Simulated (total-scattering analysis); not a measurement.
# Liquid Pd₅₆Pt₄₄: where atoms sit, and which

The sample is liquid Pd₅₆Pt₄₄ at 2080 K, 600 atoms in a periodic box. The method: classical molecular dynamics, EAM universal-3 functions (Foiles, Baskes and Daw, Phys. Rev. B 33, 7983 (1986)). The density is 14.57 g/cm³. All curves are averages over 8.0 ps. How it was made: 600 atoms placed at random at 14.3 g/cm³, melted at 2760 K for 8 ps, cooled at 50 K/ps. Whether it lies above its melting point isn't tested.

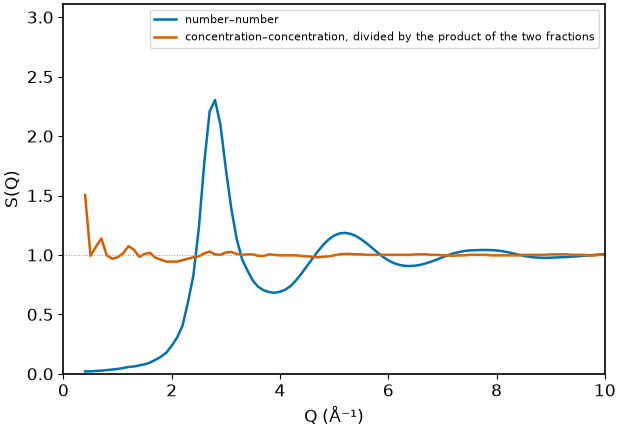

The number–number function only asks where atoms sit, not which kind they are. It is highest at 2.78 Å⁻¹. The concentration function asks how Pd and Pt are spread over those places. It would be 1 at every Q in a random mix; here it lies between 0.94 and 1.50. Counted within 3.7 Å, 44 % of the neighbours of Pd are Pt, which makes up 44 % of all atoms, and 55 % of those of Pt are Pd (56 % of all atoms): there is hardly any preference.

Values given without a source come from calculations.

Cost of the run (LAMMPS, dynamics of 49188 steps in all, Pd167Pt133, 600 atoms): 24 s of wall time on 1 thread of Intel Xeon 6975P-C (Granite Rapids), shared host.
